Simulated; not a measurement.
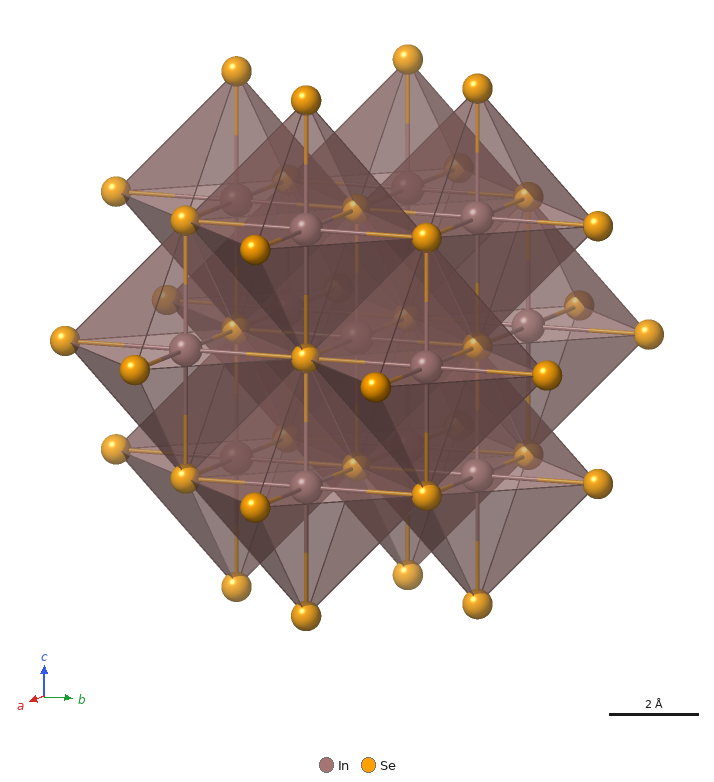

**Figure 1.** The structure as given in the input (polyhedral view of the cell 4 times as large as that of the calculation, set on its symmetry axes, seen slightly off an axis; polyhedra are completed across the faces of the cell).

## Single-point calculation, with input and output: InSe

System: InSe (2 atoms in the cell).
Method: DFT, PBE, plane waves, PAW, spin-polarised.

The structure was made by a generator, so it may or may not be a known phase.

Input file:
```yaml
crystal:
  lattice:
    - [0.0, 2.9636886619, 2.9636886619]
    - [2.9636886619, 0.0, 2.9636886619]
    - [2.9636886619, 2.9636886619, 0.0]
  atoms:
    - { symbol: In, position: [0.5, 0.5, 0.5] }
    - { symbol: Se, position: [0.0, 0.0, 0.0] }
basis:
  ecutwfc: 420
kpoints:
  mp_grid: { grid: [16, 16, 16] }
hamiltonian:
  xc: pbe
scf:
  occupations: { method: gaussian, width: 0.1 }
  algorithm: direct_min
output:
  forces: true
  eigenvalues: true
  stress: true
magnetization:
  spin_polarized: true
```

Hardware: 1 thread of AMD EPYC (Zen 4), 64 GiB of memory available, shared host.

Launched with:
```bash
dft run input.yaml --threads 1 --pin off --max-ram 2048MiB --backend cpu --events-out ev --progress --plain --runs-dir out
```

Output:
```
Engine: dft, x86_64-unknown-linux-gnu
Pseudopotentials: kind: paw
Pseudopotential: In, paw, valence charge 13, recommended cutoff 420 eV (normal), In.paw
Pseudopotential: Se, paw, valence charge 16, recommended cutoff 420 eV (normal), Se.paw
Functional definition: PBE
  parameter kappa = 0.804
  parameter beta = 0.06672455060314922
  exchange = pbe_x(kappa = kappa, mu = beta*pi^2/3)
  correlation = pbe_c(beta = beta)
Crystal: 2 atoms, lattice volume = 52.063 Å³
Basis set: ecut = 420 eV, 965 PW (Γ), exchange–correlation on 60×60×60 points (8 copies of the dense FFT grid, shifted against one another)
Bands: 19, of which v1, the nominal top of the filled ones, is band 15 counted from 1 (14 counted from 0)
Symmetry: 48 space group operations
Space group: Fm-3m (ITA 225), of the structure as read, at distance tolerance 3.7e-5 Å
k-points: 145 of 4096
Non-local potential: In, projectors of the file, l = 0: 2, l = 1: 2, l = 2: 2, l = 3: 2
Non-local potential: Se, projectors of the file, l = 0: 2, l = 1: 2, l = 2: 3, l = 3: 1
PAW form: soft (Blöchl's): semilocal exchange-correlation on the pseudo side does not see the compensation charge
PAW one-centre angular grid: In, 590 points (default); XC on 64 Gauss nodes
PAW one-centre angular grid: Se, 590 points (default); XC on 64 Gauss nodes
Initial density: superposition of atomic densities (chi_scale 0.1, normalization cell, long waves kept (reshape's long-wave potential 0.00 eV rms))
Initial wavefunctions: pseudopotential atomic-orbital guess
Functional: x = pbe(κ = 0.804, μ = 0.2195149727645171), c = pbe(β = 0.06672455060314922)
iter 1 solved again at ethr=2.54e-3 eV; its pass at ethr=1.00e-1 eV (dr2=7.38e-1 eV) is discarded
SCF iter   1: F=—  HF=-11068.068492 eV  |F-HF|=—  |Δ(HF+E_count)|=         —  Δρ=1.73e-2 (↑1.73e-2 ↓1.73e-2)  dr2=7.04e-1  dr2_m=0.00e0  M=0.000 μB ∫|m|=0.000 μB  ethr=2.54e-3  ⟨swp⟩=4.4  Hψ=28754  notcnv=0
preconditioner: auto → Kerker (q_TF=auto, 2.475 Å⁻¹)  [metal: Δε(μ)=0.031 eV  Ē_g=15.350 eV  σ=0.100 eV  W_gap=0.17  n_scr=14 (ndim 8)  ℏωp=22.4 eV  f_vac=0.000  D(μ)=1.03/eV (n_scr^D=8)]
spin=Collinear: Kerker preconditioning applied to the charge; magnetization (m = ρ↑ − ρ↓) channel mixes plain (no charge-response kernel on spin).
SCF iter   2: F=—  HF=-11067.864622 eV  |F-HF|=—  |Δ(HF+E_count)|=   2.04e-1  Δρ=8.94e-3 (↑8.94e-3 ↓8.94e-3)  dr2=1.47e-1  dr2_m=0.00e0  M=0.000 μB ∫|m|=0.000 μB  ethr=2.43e-3  ⟨swp⟩=4.3  Hψ=16420  notcnv=0  defer=16
iter 3 solved again at ethr=4.08e-6 eV; its pass at ethr=5.08e-4 eV (dr2=1.18e-3 eV) is discarded
SCF iter   3: F=—  HF=-11067.796161 eV  |F-HF|=—  |Δ(HF+E_count)|=   6.85e-2  Δρ=7.30e-4 (↑7.30e-4 ↓7.30e-4)  dr2=1.31e-3  dr2_m=0.00e0  M=0.000 μB ∫|m|=0.000 μB  ethr=4.08e-6  ⟨swp⟩=4.0  Hψ=26558  notcnv=0  defer=8
SCF iter   4: F=—  HF=-11067.795464 eV  |F-HF|=—  |Δ(HF+E_count)|=   6.97e-4  Δρ=4.42e-5 (↑4.42e-5 ↓4.42e-5)  dr2=2.95e-6  dr2_m=0.00e0  M=0.000 μB ∫|m|=0.000 μB  ethr=4.08e-6  ⟨swp⟩=2.1  Hψ=9888  notcnv=0  defer=8
SCF iter   5: F=—  HF=-11067.795470 eV  |F-HF|=—  |Δ(HF+E_count)|=   5.49e-6  Δρ=1.02e-5 (↑1.02e-5 ↓1.02e-5)  dr2=1.12e-7  dr2_m=0.00e0  M=0.000 μB ∫|m|=0.000 μB  ethr=1.02e-8  ⟨swp⟩=4.7  Hψ=18608  notcnv=0  defer=4
SCF iter   6: F=-11067.795469 eV  HF=-11067.795469 eV  |F-HF|=1.67e-9  |Δ(HF+E_count)|=   4.00e-8  Δρ=9.60e-7 (↑9.60e-7 ↓9.60e-7)  dr2=2.69e-9  dr2_m=0.00e0  M=0.000 μB ∫|m|=0.000 μB  ethr=3.85e-10  ⟨swp⟩=3.0  Hψ=10978  notcnv=0  defer=2
SCF iter   7: F=-11067.795469 eV  HF=-11067.795469 eV  |F-HF|=1.97e-9  |Δ(HF+E_count)|=   1.04e-9  Δρ=1.01e-6 (↑1.01e-6 ↓1.01e-6)  dr2=3.02e-9  dr2_m=0.00e0  M=0.000 μB ∫|m|=0.000 μB  ethr=9.27e-12  ⟨swp⟩=5.0  Hψ=19364  notcnv=0
SCF 1 converged in 7 iterations: F = -11067.795469 eV  dr2 = 3.02e-9
  Residual-converged pass: ⟨swp⟩=1.9  Hψ=6230  notcnv=0  max |occ|·‖R‖ = 6.6e-6 eV (tolerance 6.7e-6 eV)  dr2=3.02e-9  dr2_m=0.00e0  dr2_onsite=1.26e-10  max |Δocc| = 6.1e-11
  greatest PAW one-centre occupation: 1.000 electrons in one spin orbital (limit 2), on the Se atom at site 1 (counted from 0), in its partial waves of l = 2
```

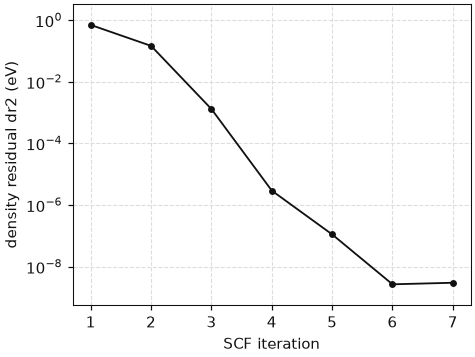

**Figure 2.** Convergence of the self-consistent field: density residual dr2 against the SCF iteration. The residual falls almost steadily, with no more than small rises.

```
the search or the solves at the SCF's close seem to have found levels that the self-consistency loop had missed (the run counts 6). By its estimate they hold under 1e-12 electrons; where the run keeps them, the occupations were computed again with them
SCF converged after 7 iterations
Magnetization: 0.0000 μB (14.5000 up, 14.5000 down)
Absolute magnetization: 0.0000 μB (∫|ρ↑−ρ↓|)
Spin contamination: 0.0000 ħ² per cell (⟨S²⟩ above its minimum at these occupations)
Per-site moments (μB) at R_I (Å): [(0.0, 1.22252157303375), (0.0, 1.22252157303375)]
Free energy (F): -11067.795469 eV
Harris-Foulkes:  -11067.795469 eV  (|F-HF|=1.97e-9)
Internal energy: -11067.790967 eV  (E = F + TS)
E sigma→0 (E₀):  -11067.793218 eV
Entropy (-TS):   -0.004502 eV (-2.251 meV/atom)
Fermi energy:    9.173751 eV
--- Per-component energies (eV) ---
  E_band       = -410.879615
  E_kinetic    = 359.084458
  E_local      = -3531.146390  (includes V_loc(G=0)·N_el)
  E_nonlocal   = -228.451587
  E_hartree    = 1634.442042
  E_xc         = -319.533633
  E_vxc        = -197.309572  (∫ρ·V_xc dr)
  E_paw        = -6064.668962  (= ΣΔE_a)
  E_vpaw       = -81.936860  (= ΣTr[D̂ρ^β])
  E_aug_tail   = -0.000567  (compensation charges beyond the density's cutoff)
  E_ewald      = -2917.516328
  E_smearing   = -0.004502  (= −TS)
  E_closure    = 0.000000  (closes the sum)
  Σ components = -11067.795469   (vs F -11067.795469, Δ=0.00e0)
--- Forces (eV/Å), atoms counted from 1 ---
  atom   1  In     0.00000000    -0.00000000     0.00000000
  atom   2  Se     0.00000000    -0.00000000     0.00000000
  max |Σ_I F_I| component: 1.81e-28 eV/Å
--- Stress (GPa, compression-positive) ---
       -0.048850       0.000000      -0.000000
        0.000000      -0.048850      -0.000000
        0.000000       0.000000      -0.048850
  P = ⅓ Tr σ = -0.0488 GPa (-0.488 kbar)
--- Band table (eV; the first three rows and the last of 290) ---
  k-point 0 ↑: bands = ["-38.7815", "-38.7815", "-38.7804", "-38.7804", "-38.7804", "-5.4803", "-5.4803", "-5.4732", "-5.4732", "-5.4732", "-4.7779", "6.1122", "7.1031", "7.1031", "7.1031", "15.4749", "15.4749", "15.4749", "15.6730"]
  k-point 1 ↑: bands = ["-38.7815", "-38.7815", "-38.7804", "-38.7804", "-38.7804", "-5.4815", "-5.4815", "-5.4732", "-5.4720", "-5.4720", "-4.7522", "5.6972", "7.1089", "7.1089", "7.5037", "14.8618", "15.0840", "15.0840", "15.8582"]
  k-point 2 ↑: bands = ["-38.7815", "-38.7815", "-38.7804", "-38.7804", "-38.7804", "-5.4855", "-5.4855", "-5.4732", "-5.4678", "-5.4678", "-4.6771", "5.0125", "7.1265", "7.1265", "8.1417", "14.0737", "14.4318", "14.4318", "15.9586"]
  k-point 144 ↓: bands = ["-38.7816", "-38.7815", "-38.7803", "-38.7803", "-38.7802", "-5.7714", "-5.4872", "-5.4595", "-5.4595", "-5.4157", "-3.3259", "3.8955", "4.6724", "4.6724", "9.2740", "12.2109", "14.5484", "14.5484", "17.9531"]
```

Results in brief:

| quantity | value |
| --- | --- |
| outcome | converged |
| space group (tolerance 0.01 Å) | Fm-3m (225) |
| electrons treated | 29 |
| free energy | −11067.7955 eV |
| Fermi energy | 9.174 eV |
| gap on the k-point mesh | none (metallic) |
| net moment of the cell | 0.00 μB |
| integrated absolute moment | 0.00 μB |
| pressure | −0.05 GPa |
| largest force (length of the vector) | under 0.001 eV/Å |
| wall time | 29 s |
| peak memory | 0.86 GiB |

Remarks:

Settings chosen away from the usual ones: magnetization set to {"spin_polarized": true}; scf.algorithm set to direct_min. The program warns: spin is on but no starting moments are given.
